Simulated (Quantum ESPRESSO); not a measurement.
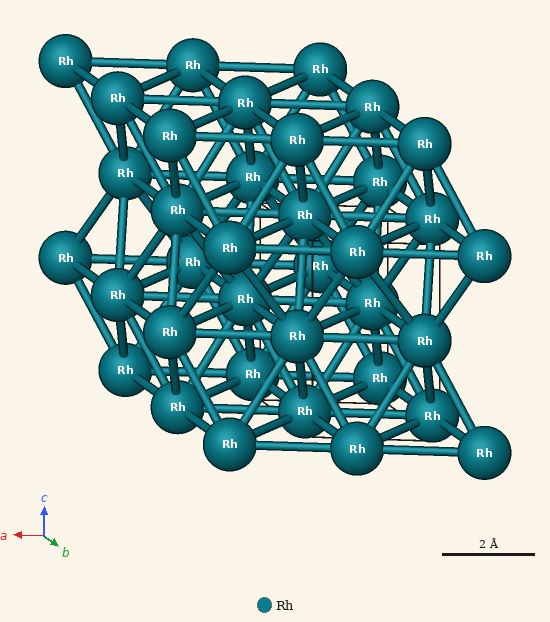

Figure 1. The structure as given in the input (ball-and-stick view of the cell of the calculation, repeated 3 × 3 × 2, seen at an oblique angle). An atom can appear more than once, as a periodic image.

# Single-point calculation of Rh (part 1 of 2)

System: Rh (P6₃/mmc, 2 atoms in the cell).
Method: Kohn-Sham DFT of a periodic cell, LDA, GBRV 1.5 LDA, no spin polarisation (Quantum ESPRESSO 7.5).

The structure derives from a Materials Project entry. The volume is scaled by 1.06.

**The input**
```
&CONTROL
  calculation = 'scf'
  prefix = 'pwscf'
  outdir = './tmp'
  pseudo_dir = './pseudo'
  tstress = .true.
  disk_io = 'nowf'
/
&SYSTEM
  ibrav = 0
  nat = 2
  ntyp = 1
  ecutwfc = 45
  ecutrho = 360
  nbnd = 22
  occupations = 'smearing'
  smearing = 'fd'
  degauss = 0.00367493
/
&ELECTRONS
  conv_thr = 4d-10
  electron_maxstep = 120
  mixing_beta = 0.5
/
ATOMIC_SPECIES
Rh   102.9055 rh_lda_v1.4.uspp.F.UPF
CELL_PARAMETERS angstrom
   2.7845412492    0.0000000000    0.0000000000
  -1.3922706246    2.4114834597    0.0000000000
   0.0000000000    0.0000000000    4.5153441684
ATOMIC_POSITIONS crystal
Rh     0.3333333333    0.6666666667    0.2500000000
Rh     0.6666666667    0.3333333333    0.7500000000
K_POINTS automatic
11 11 6 0 0 0
```

Command:
```bash
OMP_NUM_THREADS=1 mpirun -n 2 pw.x -nk 2 -in pw.in > pw.out
```

**What the program printed**
```
This program is part of the open-source Quantum ESPRESSO suite
     for quantum simulation of materials; please cite
         "P. Giannozzi et al., J. Phys.:Condens. Matter 21 395502 (2009);
         "P. Giannozzi et al., J. Phys.:Condens. Matter 29 465901 (2017);
         "P. Giannozzi et al., J. Chem. Phys. 152 154105 (2020);
          URL
     in publications or presentations arising from this work. More details at

     Message from routine setup:
     using ibrav=0 with symmetry is DISCOURAGED, use correct ibrav instead

     K-points division:     npool     =       2
     Subspace diagonalization in iterative solution of the eigenvalue problem:
     a serial algorithm will be used

     G-vector sticks info
     --------------------
     sticks:   dense  smooth     PW     G-vecs:    dense   smooth      PW
     Sum         685     349    109                23595     8353    1485

     Using Slab Decomposition

     bravais-lattice index     =            0
     lattice parameter (alat)  =       5.2620  a.u.
     unit-cell volume          =     204.6093 (a.u.)^3
     number of atoms/cell      =            2
     number of atomic types    =            1
     number of electrons       =        30.00
     number of Kohn-Sham states=           22
     kinetic-energy cutoff     =      45.0000  Ry
     charge density cutoff     =     360.0000  Ry
     scf convergence threshold =      4.0E-10
     mixing beta               =       0.5000
     number of iterations used =            8  plain     mixing
     Exchange-correlation=  SLA  PZ   NOGX NOGC
                           (   1   1   0   0   0   0   0)

     celldm(1)=   5.262020  celldm(2)=   0.000000  celldm(3)=   0.000000
     celldm(4)=   0.000000  celldm(5)=   0.000000  celldm(6)=   0.000000

     crystal axes: (cart. coord. in units of alat)
               a(1) = (   1.000000   0.000000   0.000000 )
               a(2) = (  -0.500000   0.866025   0.000000 )
               a(3) = (   0.000000   0.000000   1.621576 )

     reciprocal axes: (cart. coord. in units 2 pi/alat)
               b(1) = (  1.000000  0.577350 -0.000000 )
               b(2) = (  0.000000  1.154701  0.000000 )
               b(3) = (  0.000000 -0.000000  0.616684 )

     PseudoPot. # 1 for Rh read from file:
     rh_lda_v1.4.uspp.F.UPF
     Pseudo is Ultrasoft + core correction, Zval = 15.0
     Generated by new atomic code, or converted to UPF format
     Using radial grid of  969 points,  7 beta functions with:
                l(1) =   0
                l(2) =   0
                l(3) =   1
                l(4) =   1
                l(5) =   2
                l(6) =   2
                l(7) =   2
     Q(r) pseudized with  8 coefficients,  rinner =    1.200   1.200   1.200
                                                       1.200   1.200

     atomic species   valence    mass     pseudopotential
     Rh               15.00   102.90550     Rh( 1.00)

     24 Sym. Ops., with inversion, found (12 have fractional translation)

   Cartesian axes

     site n.     atom                  positions (alat units)
         1        Rh     tau(   1) = (  -0.0000000   0.5773503   0.4053939  )
         2        Rh     tau(   2) = (   0.5000000   0.2886751   1.2161817  )

     number of k points=    64  Fermi-Dirac smearing, width (Ry)=  0.0037
                       cart. coord. in units 2pi/alat
        k(    1) = (   0.0000000   0.0000000   0.0000000), wk =   0.0027548
        k(    2) = (   0.0000000   0.0000000   0.1027807), wk =   0.0055096
        k(    3) = (   0.0000000   0.0000000   0.2055614), wk =   0.0055096
        k(    4) = (   0.0000000   0.0000000  -0.3083421), wk =   0.0027548
        k(    5) = (   0.0000000   0.1049728   0.0000000), wk =   0.0165289
        k(    6) = (   0.0000000   0.1049728   0.1027807), wk =   0.0330579
        k(    7) = (   0.0000000   0.1049728   0.2055614), wk =   0.0330579
        k(    8) = (   0.0000000   0.1049728  -0.3083421), wk =   0.0165289
        k(    9) = (   0.0000000   0.2099456   0.0000000), wk =   0.0165289
        k(   10) = (   0.0000000   0.2099456   0.1027807), wk =   0.0330579
        k(   11) = (   0.0000000   0.2099456   0.2055614), wk =   0.0330579
        k(   12) = (   0.0000000   0.2099456  -0.3083421), wk =   0.0165289
        k(   13) = (   0.0000000   0.3149183   0.0000000), wk =   0.0165289
        k(   14) = (   0.0000000   0.3149183   0.1027807), wk =   0.0330579
        k(   15) = (   0.0000000   0.3149183   0.2055614), wk =   0.0330579
        k(   16) = (   0.0000000   0.3149183  -0.3083421), wk =   0.0165289
        k(   17) = (   0.0000000   0.4198911   0.0000000), wk =   0.0165289
        k(   18) = (   0.0000000   0.4198911   0.1027807), wk =   0.0330579
        k(   19) = (   0.0000000   0.4198911   0.2055614), wk =   0.0330579
        k(   20) = (   0.0000000   0.4198911  -0.3083421), wk =   0.0165289
        k(   21) = (   0.0000000   0.5248639   0.0000000), wk =   0.0165289
        k(   22) = (   0.0000000   0.5248639   0.1027807), wk =   0.0330579
        k(   23) = (   0.0000000   0.5248639   0.2055614), wk =   0.0330579
        k(   24) = (   0.0000000   0.5248639  -0.3083421), wk =   0.0165289
        k(   25) = (   0.0909091   0.1574592   0.0000000), wk =   0.0165289
        k(   26) = (   0.0909091   0.1574592   0.1027807), wk =   0.0330579
        k(   27) = (   0.0909091   0.1574592   0.2055614), wk =   0.0330579
        k(   28) = (   0.0909091   0.1574592  -0.3083421), wk =   0.0165289
        k(   29) = (   0.0909091   0.2624319   0.0000000), wk =   0.0330579
        k(   30) = (   0.0909091   0.2624319   0.1027807), wk =   0.0661157
        k(   31) = (   0.0909091   0.2624319   0.2055614), wk =   0.0661157
        k(   32) = (   0.0909091   0.2624319  -0.3083421), wk =   0.0330579
        k(   33) = (   0.0909091   0.3674047   0.0000000), wk =   0.0330579
        k(   34) = (   0.0909091   0.3674047   0.1027807), wk =   0.0661157
        k(   35) = (   0.0909091   0.3674047   0.2055614), wk =   0.0661157
        k(   36) = (   0.0909091   0.3674047  -0.3083421), wk =   0.0330579
        k(   37) = (   0.0909091   0.4723775   0.0000000), wk =   0.0330579
        k(   38) = (   0.0909091   0.4723775   0.1027807), wk =   0.0661157
        k(   39) = (   0.0909091   0.4723775   0.2055614), wk =   0.0661157
        k(   40) = (   0.0909091   0.4723775  -0.3083421), wk =   0.0330579
        k(   41) = (   0.0909091   0.5773503   0.0000000), wk =   0.0165289
        k(   42) = (   0.0909091   0.5773503   0.1027807), wk =   0.0330579
        k(   43) = (   0.0909091   0.5773503   0.2055614), wk =   0.0330579
        k(   44) = (   0.0909091   0.5773503  -0.3083421), wk =   0.0165289
        k(   45) = (   0.1818182   0.3149183   0.0000000), wk =   0.0165289
        k(   46) = (   0.1818182   0.3149183   0.1027807), wk =   0.0330579
        k(   47) = (   0.1818182   0.3149183   0.2055614), wk =   0.0330579
        k(   48) = (   0.1818182   0.3149183  -0.3083421), wk =   0.0165289
        k(   49) = (   0.1818182   0.4198911   0.0000000), wk =   0.0330579
        k(   50) = (   0.1818182   0.4198911   0.1027807), wk =   0.0661157
        k(   51) = (   0.1818182   0.4198911   0.2055614), wk =   0.0661157
        k(   52) = (   0.1818182   0.4198911  -0.3083421), wk =   0.0330579
        k(   53) = (   0.1818182   0.5248639   0.0000000), wk =   0.0330579
        k(   54) = (   0.1818182   0.5248639   0.1027807), wk =   0.0661157
        k(   55) = (   0.1818182   0.5248639   0.2055614), wk =   0.0661157
        k(   56) = (   0.1818182   0.5248639  -0.3083421), wk =   0.0330579
        k(   57) = (   0.2727273   0.4723775   0.0000000), wk =   0.0165289
        k(   58) = (   0.2727273   0.4723775   0.1027807), wk =   0.0330579
        k(   59) = (   0.2727273   0.4723775   0.2055614), wk =   0.0330579
        k(   60) = (   0.2727273   0.4723775  -0.3083421), wk =   0.0165289
        k(   61) = (   0.2727273   0.5773503   0.0000000), wk =   0.0165289
        k(   62) = (   0.2727273   0.5773503   0.1027807), wk =   0.0330579
        k(   63) = (   0.2727273   0.5773503   0.2055614), wk =   0.0330579
        k(   64) = (   0.2727273   0.5773503  -0.3083421), wk =   0.0165289

     Dense  grid:    23595 G-vectors     FFT dimensions: (  32,  32,  54)

     Smooth grid:     8353 G-vectors     FFT dimensions: (  24,  24,  40)

     Initial potential from superposition of free atoms

     starting charge      28.9999, renormalised to      30.0000

     negative rho (up, down):  1.085E-01 0.000E+00
     Starting wfcs are   24 randomized atomic wfcs

     Self-consistent Calculation

     iteration #  1     ecut=    45.00 Ry     beta= 0.50
     Davidson diagonalization with overlap
     ethr =  1.00E-02,  avg # of iterations =  4.1

     negative rho (up, down):  1.119E-01 0.000E+00

     total energy              =    -342.27849077 Ry
     estimated scf accuracy    <       1.24743898 Ry

     iteration #  2     ecut=    45.00 Ry     beta= 0.50
     Davidson diagonalization with overlap
     ethr =  4.16E-03,  avg # of iterations =  2.0

     negative rho (up, down):  1.111E-01 0.000E+00

     total energy              =    -342.63017296 Ry
     estimated scf accuracy    <       0.12204257 Ry

     iteration #  3     ecut=    45.00 Ry     beta= 0.50
     Davidson diagonalization with overlap
     ethr =  4.07E-04,  avg # of iterations =  2.5

     negative rho (up, down):  1.108E-01 0.000E+00

     total energy              =    -342.65580531 Ry
     estimated scf accuracy    <       0.00056195 Ry

     iteration #  4     ecut=    45.00 Ry     beta= 0.50
     Davidson diagonalization with overlap
     ethr =  1.87E-06,  avg # of iterations =  5.8

     negative rho (up, down):  1.108E-01 0.000E+00

     total energy              =    -342.65595021 Ry
     estimated scf accuracy    <       0.00001008 Ry

     iteration #  5     ecut=    45.00 Ry     beta= 0.50
     Davidson diagonalization with overlap
     ethr =  3.36E-08,  avg # of iterations =  2.0

     negative rho (up, down):  1.107E-01 0.000E+00

     total energy              =    -342.65595168 Ry
     estimated scf accuracy    <       0.00000044 Ry

     iteration #  6     ecut=    45.00 Ry     beta= 0.50
     Davidson diagonalization with overlap
     ethr =  1.48E-09,  avg # of iterations =  2.2

     negative rho (up, down):  1.107E-01 0.000E+00

     total energy              =    -342.65595173 Ry
     estimated scf accuracy    <          7.7E-09 Ry

     iteration #  7     ecut=    45.00 Ry     beta= 0.50
     Davidson diagonalization with overlap
     ethr =  2.58E-11,  avg # of iterations =  3.2

     negative rho (up, down):  1.107E-01 0.000E+00

     End of self-consistent calculation

          k = 0.0000 0.0000 0.0000 (  1087 PWs)   bands (ev):

   -28.1436 -27.6718 -27.6718 -27.6078 -27.5944 -27.5944  11.1119  13.0861
    15.8594  15.9480  15.9480  16.3920  16.3920  16.9337  16.9337  18.6955
    18.6955  19.3334  26.1432  34.8052  36.9940  37.4924

          k = 0.0000 0.0000 0.1028 (  1056 PWs)   bands (ev):

   -28.1087 -27.6666 -27.6666 -27.6447 -27.5996 -27.5996  11.3688  13.1373
    15.7686  15.8588  15.8588  16.2862  16.2862  17.1813  17.1813  18.3866
    18.6726  18.6726  27.4533  34.4238  36.8773  37.4402

          k = 0.0000 0.0000 0.2056 (  1038 PWs)   bands (ev):

   -28.0126 -27.7448 -27.6525 -27.6525 -27.6138 -27.6138  12.0651  13.1878
    15.5970  15.7829  15.7829  16.0560  16.0560  16.7620  17.6865  17.6865
    18.5309  18.5309  30.1903  33.9826  35.8594  36.9101

          k = 0.0000 0.0000-0.3083 (  1050 PWs)   bands (ev):

   -27.8797 -27.8797 -27.6332 -27.6332 -27.6332 -27.6332  12.8663  12.8663
    15.7308  15.7308  15.8544  15.8544  15.8544  15.8544  18.1876  18.1876
    18.1876  18.1876  32.9561  32.9561  35.4886  35.4886

          k = 0.0000 0.1050 0.0000 (  1057 PWs)   bands (ev):

   -28.1299 -27.7028 -27.6819 -27.6266 -27.6135 -27.5995  11.3786  13.2801
    15.5721  16.1419  16.1860  16.3153  16.5698  16.6891  16.8056  17.5922
    18.7592  20.8076  26.1306  34.9382  37.2303  37.2788

          k = 0.0000 0.1050 0.1028 (  1056 PWs)   bands (ev):

   -28.0974 -27.6967 -27.6764 -27.6635 -27.6171 -27.6051  11.6279  13.3422
    15.5796  15.9287  16.0232  16.1083  16.4542  17.0108  17.0986  17.4144
    18.7202  20.0196  27.5134  34.6397  36.8456  37.4982

          k = 0.0000 0.1050 0.2056 (  1048 PWs)   bands (ev):

   -28.0077 -27.7579 -27.6795 -27.6613 -27.6333 -27.6202  12.3071  13.4224
    15.5382  15.6723  15.6923  15.9361  16.2198  16.5830  17.6353  17.7241
    18.5424  19.0311  30.2873  34.2409  35.9802  36.9373

          k = 0.0000 0.1050-0.3083 (  1050 PWs)   bands (ev):

   -27.8837 -27.8837 -27.6563 -27.6563 -27.6408 -27.6408  13.1079  13.1079
    15.3663  15.3663  15.9546  15.9546  16.0123  16.0123  18.1634  18.1634
    18.3519  18.3519  33.1127  33.1127  35.6114  35.6114

          k = 0.0000 0.2099 0.0000 (  1046 PWs)   bands (ev):

   -28.0913 -27.7863 -27.7118 -27.7082 -27.6309 -27.6140  12.1080  13.7078
    15.2371  15.7870  16.0414  16.5064  16.6926  16.7114  16.9653  17.0714
    18.8870  22.7410  26.1208  33.4303  36.3027  36.9384

          k = 0.0000 0.2099 0.1028 (  1055 PWs)   bands (ev):

   -28.0667 -27.7767 -27.7375 -27.7019 -27.6405 -27.6204  12.3196  13.8002
    15.2785  15.5352  15.8531  16.3421  16.6130  16.8886  17.1052  17.2701
    18.8135  21.5460  27.7414  33.5625  36.3801  36.5708

          k = 0.0000 0.2099 0.2056 (  1056 PWs)   bands (ev):

   -27.9991 -27.8116 -27.7450 -27.6847 -27.6680 -27.6377  12.8987  13.9714
    15.0032  15.3761  15.5326  16.2976  16.3525  16.6744  17.5955  17.8853
    18.5642  19.9565  30.5717  33.9371  35.5123  35.8711

          k = 0.0000 0.2099-0.3083 (  1046 PWs)   bands (ev):

   -27.9058 -27.9058 -27.7066 -27.7066 -27.6612 -27.6612  13.6392  13.6392
    14.9655  14.9655  15.8924  15.8924  16.4289  16.4289  18.1322  18.1322
    18.7622  18.7622  33.4815  33.4815  34.7893  34.7893

          k = 0.0000 0.3149 0.0000 (  1030 PWs)   bands (ev):

   -28.0344 -27.8959 -27.8207 -27.7415 -27.6597 -27.6339  13.0075  13.8233
    14.8235  15.3314  15.9979  16.1746  16.6245  17.4952  17.5274  17.7960
    18.9972  24.7747  26.2023  30.3219  34.1492  35.4327

          k = 0.0000 0.3149 0.1028 (  1047 PWs)   bands (ev):

   -28.0311 -27.8745 -27.8400 -27.7344 -27.6655 -27.6411  13.0815  13.9336
    14.8107  15.2778  15.8045  16.2634  16.7964  17.5560  17.6232  17.6997
    18.8955  22.9466  28.2452  30.5987  34.5539  34.8103

          k = 0.0000 0.3149 0.2056 (  1051 PWs)   bands (ev):

   -28.0105 -27.9058 -27.8048 -27.7148 -27.6908 -27.6609  13.3215  14.1125
    14.5530  15.1776  15.8924  16.5168  16.7084  17.3022  17.8817  18.1761
    18.6185  20.9043  30.6901  31.5977  33.5812  35.6964

          k = 0.0000 0.3149-0.3083 (  1046 PWs)   bands (ev):

   -27.9655 -27.9655 -27.7406 -27.7406 -27.6879 -27.6879  13.7324  13.7324
    14.8255  14.8255  16.3262  16.3262  16.8911  16.8911  18.2451  18.2451
    19.2841  19.2841  32.1203  32.1203  34.0907  34.0907
```

Run time: the LDA single point behind this (2 atoms in its input) took 8.4 s of wall time on 2 MPI ranks of Intel Xeon 6975P-C (Granite Rapids). The host was shared, so the time is rough.
